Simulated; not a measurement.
# BP (F-43m): O_P, q = 0

How does the lattice of BP (F-43m) respond to O_P at charge 0, and which states lie at the filling edge? The model is a cell of 54 host atoms with 1 P taken out and 1 O put in.

Method: plane-wave PAW DFT, r2SCAN; relaxation and single points of a defect supercell.

### Step 1. Starting point

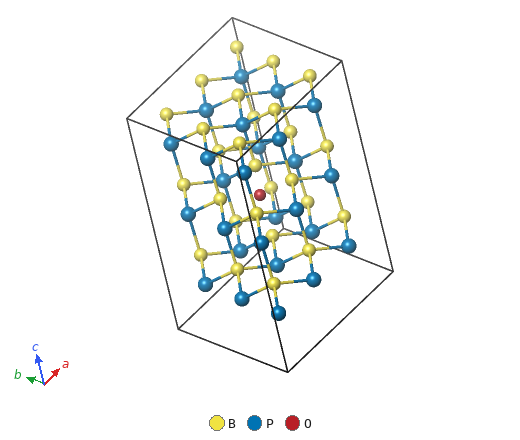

Start, viewed slightly off an axis; boron yellow, phosphorus blue, oxygen red.

The cell holds 54 atoms: 27 B, 26 P and 1 O. Its edges and angles: a = 9.623 Å, b = 9.623 Å, c = 9.623 Å, α = 60.0°, β = 60.0°, γ = 60.0°. It derives from BP (space group F-43m). Nearest the centre at fractional (0.250, 0.583, 0.583): O10 at 0.00 Å, B35 at 1.96 Å, B29 at 1.96 Å, B17 at 1.96 Å, B33 at 1.96 Å, P28 at 3.21 Å, P14 at 3.21 Å, P6 at 3.21 Å.

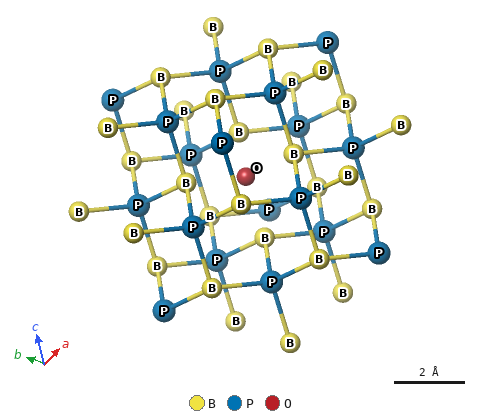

The atoms within 5 Å of the centre.

As a file:

```xyz
54
Lattice="0.0000 6.8046 6.8046 6.8046 0.0000 6.8046 6.8046 6.8046 0.0000" Properties=species:S:1:pos:R:3 pbc="T T T"
B     0.0000    0.0000    0.0000
P     3.4023    3.4023    3.4023
B     2.2682    2.2682    0.0000
P     5.6705    5.6705    3.4023
B     4.5364    4.5364    0.0000
P     7.9386    7.9386    3.4023
B     2.2682    0.0000    2.2682
P     5.6705    3.4023    5.6705
B     4.5364    2.2682    2.2682
O     7.9386    5.6705    5.6705
B     6.8046    4.5364    2.2682
P    10.2068    7.9386    5.6705
B     4.5364    0.0000    4.5364
P     7.9386    3.4023    7.9386
B     6.8046    2.2682    4.5364
P    10.2068    5.6705    7.9386
B     9.0727    4.5364    4.5364
P    12.4750    7.9386    7.9386
B     0.0000    2.2682    2.2682
P     3.4023    5.6705    5.6705
B     2.2682    4.5364    2.2682
P     5.6705    7.9386    5.6705
B     4.5364    6.8046    2.2682
P     7.9386   10.2068    5.6705
B     2.2682    2.2682    4.5364
P     5.6705    5.6705    7.9386
B     4.5364    4.5364    4.5364
P     7.9386    7.9386    7.9386
B     6.8046    6.8046    4.5364
P    10.2068   10.2068    7.9386
B     4.5364    2.2682    6.8046
P     7.9386    5.6705   10.2068
B     6.8046    4.5364    6.8046
P    10.2068    7.9386   10.2068
B     9.0727    6.8046    6.8046
P    12.4750   10.2068   10.2068
B     0.0000    4.5364    4.5364
P     3.4023    7.9386    7.9386
B     2.2682    6.8046    4.5364
P     5.6705   10.2068    7.9386
B     4.5364    9.0727    4.5364
P     7.9386   12.4750    7.9386
B     2.2682    4.5364    6.8046
P     5.6705    7.9386   10.2068
B     4.5364    6.8046    6.8046
P     7.9386   10.2068   10.2068
B     6.8046    9.0727    6.8046
P    10.2068   12.4750   10.2068
B     4.5364    4.5364    9.0727
P     7.9386    7.9386   12.4750
B     6.8046    6.8046    9.0727
P    10.2068   10.2068   12.4750
B     9.0727    9.0727    9.0727
P    12.4750   12.4750   12.4750
```

Screening for the image-charge correction: ε∞ = 9.31, ε0 = 9.42, computed on the host (DFPT, PBEsol, on the r2SCAN cell), and a cell off the functional's own equilibrium shifts the ionic part.

The cell's shortest repeat is 9.6 Å.

The run is spin-polarised, with the moment locked to 1 μB.

### Step 2. Relaxation, r2SCAN

Each atom starts 0.05 Å or so off its site in a random direction: a symmetric start keeps its symmetry, and would miss off-centre moves and Jahn–Teller distortions. Forces are taken on a 2×2×2 shifted mesh. The electron count is odd, so at least one spin is unpaired; this run locks the moment at 1 μB.

The input, q0_M1.relax/input.yaml:

```yaml
crystal:
  lattice:
    - [0.0, 2.26818541, 2.26818541]
    - [2.26818541, 0.0, 2.26818541]
    - [2.26818541, 2.26818541, 0.0]
  atoms:
    - { symbol: B, position: [0.0, 0.0, 0.0] }
    - { symbol: P, position: [0.75, 0.75, 0.75] }
  supercell: [3, 3, 3]
  defects: [{ substitution: { at: 9, symbol: O } }]
basis:
  ecutwfc: 500
  xc_grid: 2
hamiltonian:
  xc: r2scan
  pseudopotentials: { kind: paw, paw: { folder: soft_1 } }
kpoints:
  mp_grid: { grid: [2, 2, 2], shift: [0.5, 0.5, 0.5] }
magnetization:
  spin_polarized: true
  initial_magnetization: 1
  spin_locking: { lock_magnetization: hard }
scf:
  occupations: { method: fixed }
  max_iter: 100
output:
  forces: true
  charged_corrections: { epsilon: 9.31, static_epsilon: 9.42 }
relax:
  f_tol: 0.02
  max_steps: 80
  random_displacement: { amplitude: 0.05, seed: 4666 }
checkpoint:
  write: "../q0_M1.relax.run"
  compress: false
  write_wavefunctions: true
  write_every: 100000
```

Started as:

```console
$ dft run input.yaml --threads 4 --pin off --max-ram 7536MiB --backend cpu --events-out ev --progress --plain --runs-dir out
```

Numbers of over 12 decimals in the logs are rounded to 6 here.

The log of the run:

```text
[... repeated set-up lines and file paths are left out, and long positions are rounded to six places ...]
Warning: This run holds its total moment fixed (magnetization.spin_locking.lock_magnetization: hard) and mixes its density by anderson or broyden (scf.mixing.algorithm, typed or taken by auto). [...]
Engine: dft, aarch64-unknown-linux-gnu
Pseudopotentials: kind: paw
Pseudopotential: B, paw, valence charge 3, recommended cutoff 500 eV (meta_gga), soft_1/B.paw
Pseudopotential: P, paw, valence charge 5, recommended cutoff 500 eV (meta_gga), soft_1/P.paw
Pseudopotential: O, paw, valence charge 6, recommended cutoff 500 eV (meta_gga), soft_1/O.paw
Functional definition: r2SCAN
  parameter k0 = 0.174
  parameter k1 = 0.065
  parameter a1 = 4.9479
  exchange = r2scan_x(k0 = k0, k1 = k1, a1 = a1)
  correlation = r2scan_c
Crystal: 54 atoms, lattice volume = 630.129 Å³
Basis set: ecut = 500 eV, 16049 PW (Γ), exchange–correlation on 144×144×144 points (8 copies of the dense FFT grid, shifted against one another)
Bands: 163, of which v1, the nominal top of the filled ones, is band 109 counted from 1 (108 counted from 0)
Symmetry: 1 space group operations
k-points: 4 of 8 (time reversal used)
Non-local potential: B, projectors of the file, l = 0: 2, l = 1: 2, l = 2: 1
Non-local potential: P, projectors of the file, l = 0: 2, l = 1: 2, l = 2: 1
Non-local potential: O, projectors of the file, l = 0: 2, l = 1: 2, l = 2: 1
PAW form: soft (Blöchl's): semilocal exchange-correlation on the pseudo side does not see the compensation charge
PAW frozen core: B, regenerated for the run's functional (the file was generated under x = pbe(κ = 0.804, μ = 0.219515), c = pbe(β = 0.066725))
PAW frozen core: P, regenerated for the run's functional (the file was generated under x = pbe(κ = 0.804, μ = 0.219515), c = pbe(β = 0.066725))
PAW frozen core: O, regenerated for the run's functional (the file was generated under x = pbe(κ = 0.804, μ = 0.219515), c = pbe(β = 0.066725))
PAW one-centre angular grid: B, 302 points (default); XC on 223 of its mesh's 2233 points in the sphere
PAW one-centre angular grid: P, 302 points (default); XC on 160 Gauss nodes
PAW one-centre angular grid: O, 302 points (default); XC on 160 Gauss nodes
Initial density: superposition of atomic densities (chi_scale 0.1, normalization cell, long waves kept (reshape's long-wave potential 0.61 eV rms))
Starting moments: Σ|m| = 1 μB on 54 of 54 sites
Initial wavefunctions: pseudopotential atomic-orbital guess
Functional: x = r2scan, c = r2scan; τ floored in thin density (d = 2e-4 eV/Å³)
SCF iter   1: F=—  HF=-24571.616680 eV  |F-HF|=—  |Δ(HF+E_count)|=         —  Δρ=5.33e-2 (↑5.29e-2 ↓5.33e-2)  dr2=1.02e2  dr2_τ=1.69e0  dr2_m=1.96e-3  M=1.000 μB ∫|m|=1.000 μB  β_m=1.20  ethr=3.10e-3  ⟨swp⟩=6.5  Hψ=5096  notcnv=0  defer=408
preconditioner: auto → Resta (q_TF=auto, 2.284 Å⁻¹)  ε∞=4.5  [insulator: Δε(μ)=0.013 eV  Ē_g=11.650 eV  n_scr=136 (ndim 8)  ℏωp=21.8 eV  f_vac=0.000  ε∞_Penn≈4.5]
spin=Collinear: Resta preconditioning applied to the charge; magnetization (m = ρ↑ − ρ↓) channel mixes plain (no charge-response kernel on spin).
SCF iter   2: F=—  HF=-24558.089174 eV  |F-HF|=—  |Δ(HF+E_count)|=    1.35e1  Δρ=3.02e-2 (↑3.02e-2 ↓3.01e-2)  dr2=2.47e1  dr2_τ=2.56e-1  dr2_m=1.15e-2  M=1.000 μB ∫|m|=1.028 μB  β_m=1.20  ethr=3.10e-3  ⟨swp⟩=4.9  Hψ=2897  notcnv=0  defer=402  κ⁻¹=1.0e0(r=1)
SCF iter   3: F=—  HF=-24555.392630 eV  |F-HF|=—  |Δ(HF+E_count)|=    2.70e0  Δρ=1.97e-2 (↑1.96e-2 ↓1.97e-2)  dr2=9.97e0  dr2_τ=3.87e-2  dr2_m=1.56e-3  M=1.000 μB ∫|m|=1.082 μB  β_m=1.20  ethr=3.10e-3  ⟨swp⟩=2.2  Hψ=2290  notcnv=0  defer=408  κ⁻¹=6.9e-2(r=2)
SCF iter   4: F=—  HF=-24554.134426 eV  |F-HF|=—  |Δ(HF+E_count)|=    1.26e0  Δρ=6.43e-3 (↑6.42e-3 ↓6.43e-3)  dr2=1.06e0  dr2_τ=3.57e-3  dr2_m=6.57e-4  M=1.000 μB ∫|m|=1.181 μB  β_m=1.20  ethr=3.10e-3  ⟨swp⟩=2.6  Hψ=1727  notcnv=0  defer=414  κ⁻¹=5.7e-3(r=3)
SCF iter   5: F=—  HF=-24554.103167 eV  |F-HF|=—  |Δ(HF+E_count)|=   3.13e-2  Δρ=3.14e-3 (↑3.13e-3 ↓3.14e-3)  dr2=2.88e-1  dr2_τ=6.88e-4  dr2_m=1.54e-4  M=1.000 μB ∫|m|=1.149 μB  β_m=1.20  ethr=4.89e-4  ⟨swp⟩=2.0  Hψ=1218  notcnv=0  defer=419  κ⁻¹=1.7e-3(r=4)
SCF iter   6: F=—  HF=-24554.098135 eV  |F-HF|=—  |Δ(HF+E_count)|=   5.03e-3  Δρ=9.48e-4 (↑9.05e-4 ↓9.48e-4)  dr2=1.47e-2  dr2_τ=3.09e-4  dr2_m=9.03e-5  M=1.000 μB ∫|m|=1.134 μB  β_m=1.20  ethr=1.33e-4  ⟨swp⟩=2.8  Hψ=1995  notcnv=0  defer=420  κ⁻¹=4.5e-5(r=5)
SCF iter   7: F=—  HF=-24554.100428 eV  |F-HF|=—  |Δ(HF+E_count)|=   2.29e-3  Δρ=5.92e-4 (↑5.92e-4 ↓5.87e-4)  dr2=5.42e-3  dr2_τ=9.01e-5  dr2_m=8.84e-6  M=1.000 μB ∫|m|=1.153 μB  β_m=1.20  ethr=6.77e-6  ⟨swp⟩=2.5  Hψ=1554  notcnv=0  defer=420  κ⁻¹=3.4e-5(r=6)
SCF iter   8: F=—  HF=-24554.103173 eV  |F-HF|=—  |Δ(HF+E_count)|=   2.74e-3  Δρ=2.17e-4 (↑1.96e-4 ↓2.17e-4)  dr2=6.35e-4  dr2_τ=1.17e-5  dr2_m=7.32e-6  M=1.000 μB ∫|m|=1.167 μB  β_m=1.20  ethr=2.50e-6  ⟨swp⟩=2.0  Hψ=2054  notcnv=0  defer=420  κ⁻¹=2.3e-6(r=7)
SCF iter   9: F=—  HF=-24554.103453 eV  |F-HF|=—  |Δ(HF+E_count)|=   2.80e-4  Δρ=8.89e-5 (↑8.89e-5 ↓8.22e-5)  dr2=1.31e-4  dr2_τ=1.13e-6  dr2_m=1.44e-6  M=1.000 μB ∫|m|=1.160 μB  β_m=1.20  ethr=2.93e-7  ⟨swp⟩=2.0  Hψ=1799  notcnv=0  defer=420  κ⁻¹=1.1e-6(r=8)
SCF iter  10: F=—  HF=-24554.103512 eV  |F-HF|=—  |Δ(HF+E_count)|=   5.94e-5  Δρ=2.12e-5 (↑2.08e-5 ↓2.12e-5)  dr2=9.00e-6  dr2_τ=2.57e-7  dr2_m=4.68e-7  M=1.000 μB ∫|m|=1.158 μB  β_m=1.20  ethr=4.61e-9  ⟨swp⟩=3.9  Hψ=4398  notcnv=0  κ⁻¹=1.3e-6(r=8)
SCF iter  11: F=—  HF=-24554.103512 eV  |F-HF|=—  |Δ(HF+E_count)|=   2.25e-7  Δρ=1.11e-5 (↑9.30e-6 ↓1.11e-5)  dr2=1.74e-6  dr2_τ=8.68e-8  dr2_m=9.35e-8  M=1.000 μB ∫|m|=1.159 μB  β_m=1.20  ethr=4.15e-9  ⟨swp⟩=4.0  Hψ=3408  notcnv=0  κ⁻¹=1.7e-7(r=8)
SCF iter  12: F=-24554.103511 eV  HF=-24554.103512 eV  |F-HF|=7.75e-8  |Δ(HF+E_count)|=   3.08e-7  Δρ=5.13e-6 (↑5.13e-6 ↓4.81e-6)  dr2=4.78e-7  dr2_τ=2.02e-8  dr2_m=7.21e-9  M=1.000 μB ∫|m|=1.159 μB  ethr=8.00e-10  ⟨swp⟩=3.5  Hψ=3076  notcnv=0
SCF 1 converged in 12 iterations: F = -24554.103511 eV  dr2 = 4.78e-7
  greatest PAW one-centre occupation: 0.904 electrons in one spin orbital (limit 2), on the O atom at site 9 (counted from 0), in its partial waves of l = 0
relax step   1: F+E_penalty+E_count = -24554.10351148 eV  Δ(F+E_penalty+E_count) = +0.000e0 eV  max|allowed force component| = 1.766e0 eV/Å  Δτ_max = 0.0000 Å  (12 SCF iters, dr2 threshold 1.00e-5 eV, accepted)
[... the SCF cycles and remarks between the steps are left out from here to the last step ...]
relax step   2: F+E_penalty+E_count = -24555.28342762 eV  Δ(F+E_penalty+E_count) = -1.180e0 eV  max|allowed force component| = 8.423e-1 eV/Å  Δτ_max = 0.0897 Å  (9 SCF iters, dr2 threshold 1.00e-4 eV, accepted)
relax step   3: F+E_penalty+E_count = -24555.74515081 eV  Δ(F+E_penalty+E_count) = -4.617e-1 eV  max|allowed force component| = 7.094e-1 eV/Å  Δτ_max = 0.1466 Å  (9 SCF iters, dr2 threshold 4.43e-5 eV, accepted)
relax step   4: F+E_penalty+E_count = -24556.01845620 eV  Δ(F+E_penalty+E_count) = -2.733e-1 eV  max|allowed force component| = 4.507e-1 eV/Å  Δτ_max = 0.1952 Å  (8 SCF iters, dr2 threshold 1.00e-4 eV, accepted)
relax step   5: F+E_penalty+E_count = -24556.11485045 eV  Δ(F+E_penalty+E_count) = -9.639e-2 eV  max|allowed force component| = 7.928e-2 eV/Å  Δτ_max = 0.0673 Å  (7 SCF iters, dr2 threshold 8.20e-5 eV, accepted)
relax step   6: F+E_penalty+E_count = -24556.11487757 eV  Δ(F+E_penalty+E_count) = -2.712e-5 eV  max|allowed force component| = 1.095e-1 eV/Å  Δτ_max = 0.0198 Å  (9 SCF iters, accepted)
relax step   7: F+E_penalty+E_count = -24556.11682999 eV  Δ(F+E_penalty+E_count) = -1.952e-3 eV  max|allowed force component| = 3.120e-3 eV/Å  Δτ_max = 0.0103 Å  (6 SCF iters, dr2 threshold 7.50e-7 eV, accepted)
iter 1 solved again at ethr=2.93e-10 eV; its pass at ethr=3.10e-3 eV (dr2=6.37e-7 eV) is discarded
SCF iter   1: F=—  HF=-24556.116830 eV  |F-HF|=—  |Δ(HF+E_count)|=         —  Δρ=5.16e-6 (↑5.11e-6 ↓5.16e-6)  dr2=6.37e-7  dr2_τ=6.93e-9  dr2_m=2.63e-9  M=1.000 μB ∫|m|=1.173 μB  β_m=1.20  ethr=2.93e-10  ⟨swp⟩=1.0  Hψ=3072  notcnv=0  defer=417
SCF iter   2: F=—  HF=-24556.116830 eV  |F-HF|=—  |Δ(HF+E_count)|=   8.22e-8  Δρ=3.81e-6 (↑3.81e-6 ↓3.80e-6)  dr2=3.42e-7  dr2_τ=3.49e-9  dr2_m=1.87e-10  M=1.000 μB ∫|m|=1.173 μB  β_m=1.20  ethr=2.93e-10  ⟨swp⟩=1.5  Hψ=933  notcnv=0  defer=417  κ⁻¹=1.0e0(r=1)
SCF iter   3: F=-24556.116830 eV  HF=-24556.116830 eV  |F-HF|=1.78e-8  |Δ(HF+E_count)|=   1.28e-7  Δρ=1.31e-6 (↑1.26e-6 ↓1.31e-6)  dr2=3.96e-8  dr2_τ=5.20e-10  dr2_m=3.10e-10  M=1.000 μB ∫|m|=1.173 μB  ethr=4.61e-11  ⟨swp⟩=2.6  Hψ=3799  notcnv=0
SCF 8 converged in 3 iterations: F = -24556.116830 eV  dr2 = 3.96e-8
relax step   8: F+E_penalty+E_count = -24556.11683018 eV  Δ(F+E_penalty+E_count) = -1.957e-7 eV  max|allowed force component| = 3.050e-3 eV/Å  Δτ_max = 0.0000 Å  (3 SCF iters, accepted)
NSCF: frozen V_eff on 4 k-points
the band table was solved once a step of the walk had ended and its energy, with any forces and stress, was formed, with the checks that follow a solve (8048 applications of the Hamiltonian). They found nothing against the state; [...]
iter 1 solved again at ethr=1.83e-11 eV; its pass at ethr=3.10e-3 eV (dr2=3.96e-8 eV) is discarded
SCF iter   1: F=—  HF=-24556.116830 eV  |F-HF|=—  |Δ(HF+E_count)|=         —  Δρ=1.31e-6 (↑1.26e-6 ↓1.31e-6)  dr2=3.96e-8  dr2_τ=5.19e-10  dr2_m=3.10e-10  M=1.000 μB ∫|m|=1.173 μB  β_m=1.20  ethr=1.83e-11  ⟨swp⟩=1.0  Hψ=3640  notcnv=0
SCF iter   2: F=-24556.116830 eV  HF=-24556.116830 eV  |F-HF|=1.06e-8  |Δ(HF+E_count)|=   9.84e-9  Δρ=9.80e-7 (↑9.60e-7 ↓9.80e-7)  dr2=2.42e-8  dr2_τ=2.24e-10  dr2_m=1.57e-11  M=1.000 μB ∫|m|=1.173 μB  ethr=1.83e-11  ⟨swp⟩=2.5  Hψ=2290  notcnv=0
SCF 9 converged in 2 iterations: F = -24556.116830 eV  dr2 = 2.42e-8
NSCF: frozen V_eff on 4 k-points
the band table was solved once a step of the walk had ended and its energy, with any forces and stress, was formed, with the checks that follow a solve (4941 applications of the Hamiltonian). They found nothing against the state; [...]
SCF converged after 2 iterations
Stability not checked: this state was not tested for a lower state beside it, because the mixer in use, unlike msr1, does not test its closes by its own steps (another_mixer; see scf.mixing.algorithm and scf.lower_state_search)
Magnetization: 1.0000 μB (109.0000 up, 108.0000 down)
Absolute magnetization: 1.1758 μB (∫|ρ↑−ρ↓|, with the PAW one-centre terms)
Spin contamination: 0.0091 ħ² per cell (⟨S²⟩ above its minimum at these occupations)
Per-site moments (μB) at R_I (Å): [(0.00135047, 0.809961), (-9.165183451291327e-5, 0.808265), (0.000441189, 0.805574), [... 51 left out ...]
Free energy (F): -24556.116830 eV
Harris-Foulkes:  -24556.116830 eV  (|F-HF|=1.06e-8)
Internal energy: -24556.116830 eV  (E = F + TS)
E sigma→0 (E₀):  -24556.116830 eV
Fermi energy:    9.567811 (↑ 9.567811, ↓ 8.717784) eV
--- Per-component energies (eV) ---
  E_band       = 454.065899
  E_kinetic    = 3341.934794
  E_local      = -2073.723749  (includes V_loc(G=0)·N_el)
  E_nonlocal   = 1069.500649
  E_hartree    = 630.818652
  E_xc         = -2736.643109
  E_vxc        = -2970.257597  (∫ρ·V_xc dr)
  E_paw        = -17029.361099  (= ΣΔE_a)
  E_vpaw       = -311.899456  (= ΣTr[D̂ρ^β])
  E_aug_tail   = 0.000272  (compensation charges beyond the density's cutoff)
  E_vtau       = 136.873360  (kinetic-family band-sum trace: ∫τ·v_τ [+ j·A + Jᵃ·Aᵃ] dr)
  E_ewald      = -7755.751460
  E_core_change = -2.891780  (= ΣΔE_core)
  E_smearing   = -0.000000  (= −TS)
  E_closure    = -0.000000  (closes the sum)
  Σ components = -24556.116830   (vs F -24556.116830, Δ=0.00e0)
--- Forces (eV/Å), atoms counted from 1 ---
  atom   1  B     -0.00043620    -0.00029994    -0.00043105
  atom   2  P     -0.00003223    -0.00059921    -0.00017841
  [... 5 atoms left out ...]
  atom   8  P      0.00213941     0.00219633     0.00207841
  [... 1 atom left out ...]
  atom  10  O     -0.00244835    -0.00214710    -0.00132801
  [... 3 atoms left out ...]
  atom  14  P     -0.00074110    -0.00020466    -0.00119050
  [... 1 atom left out ...]
  atom  16  P     -0.00300242    -0.00183618    -0.00303501
  atom  17  B     -0.00082958     0.00213034     0.00057954
  [... 4 atoms left out ...]
  atom  22  P     -0.00044421    -0.00125716    -0.00128361
  [... 3 atoms left out ...]
  atom  26  P     -0.00060269    -0.00025361    -0.00123233
  [... 2 atoms left out ...]
  atom  29  B      0.00195583    -0.00136613     0.00184577
  [... 3 atoms left out ...]
  atom  33  B      0.00129541     0.00233012    -0.00179978
  [... 1 atom left out ...]
  atom  35  B      0.00055367     0.00031297     0.00042027
  [... 19 atoms left out ...]
  max |Σ_I F_I| component: 2.15e-3 eV/Å
--- Band table (eV; the first three rows and the last of 8) ---
  k-point 0 ↑: bands = ["-13.0060", "-6.9853", "-5.9725", "-5.3884", [... 155 left out ...] "15.4716", "15.6793", "15.6793", "16.1150"]
  k-point 1 ↑: bands = ["-13.0059", "-6.6619", "-6.3293", "-5.9502", [... 155 left out ...] "15.3794", "15.4851", "15.5263", "15.6385"]
  [... further k-points left out ...]
--- Relaxed structure (8 steps of the walk, 8 accepted, 0 SCFs on fresh bases) ---
  F+E_penalty+E_count = -24556.11683018 eV   max|allowed force component| = 3.050e-3 eV/Å
  atoms:
    - { symbol: B, position: [-0.000361, 0.000302, 0.000276] }
    - { symbol: P, position: [0.248963, 0.249126, 0.249098] }
    [... 5 atoms left out ...]
    - { symbol: P, position: [0.247361, 0.581501, 0.252774] }
    [... 1 atom left out ...]
    - { symbol: O, position: [0.231872, 0.566024, 0.565999] }
    [... 3 atoms left out ...]
    - { symbol: P, position: [0.247568, 0.911380, 0.258327] }
    [... 1 atom left out ...]
    - { symbol: P, position: [0.250882, 0.918564, 0.584994] }
    - { symbol: B, position: [0.023850, 0.652936, 0.652893] }
    [... 4 atoms left out ...]
    - { symbol: P, position: [0.577237, 0.258357, 0.581682] }
    [... 3 atoms left out ...]
    - { symbol: P, position: [0.577231, 0.581713, 0.258331] }
    [... 2 atoms left out ...]
    - { symbol: B, position: [0.318794, 0.357971, 0.652910] }
    [... 3 atoms left out ...]
    - { symbol: B, position: [0.318790, 0.652946, 0.357946] }
    [... 1 atom left out ...]
    - { symbol: B, position: [0.344996, 0.679138, 0.679107] }
    [... 19 atoms left out ...]
```

Wall time 9 min (4 threads of Arm Neoverse V1, shared host); peak memory 3.6 GiB; 36 min of CPU time.

(Continued in part 2 of 2.)

[Logs are printed without paths, hosts, clocks, repeated set-up lines and the standing remarks that a program may print on its own settings, such as how far it seeks lower states.]

[Hosts, paths, dates, database ids (printed as entryN), source tags and the programs' standing remarks are cut or masked in the printed files.]

[A defect's name tells the site on which it was built; relaxed atoms can leave that site.]

[For some hosts the program warned that the k-mesh of the response run may be too coarse for force constants and the static dielectric constant; such warnings are not shown here.]
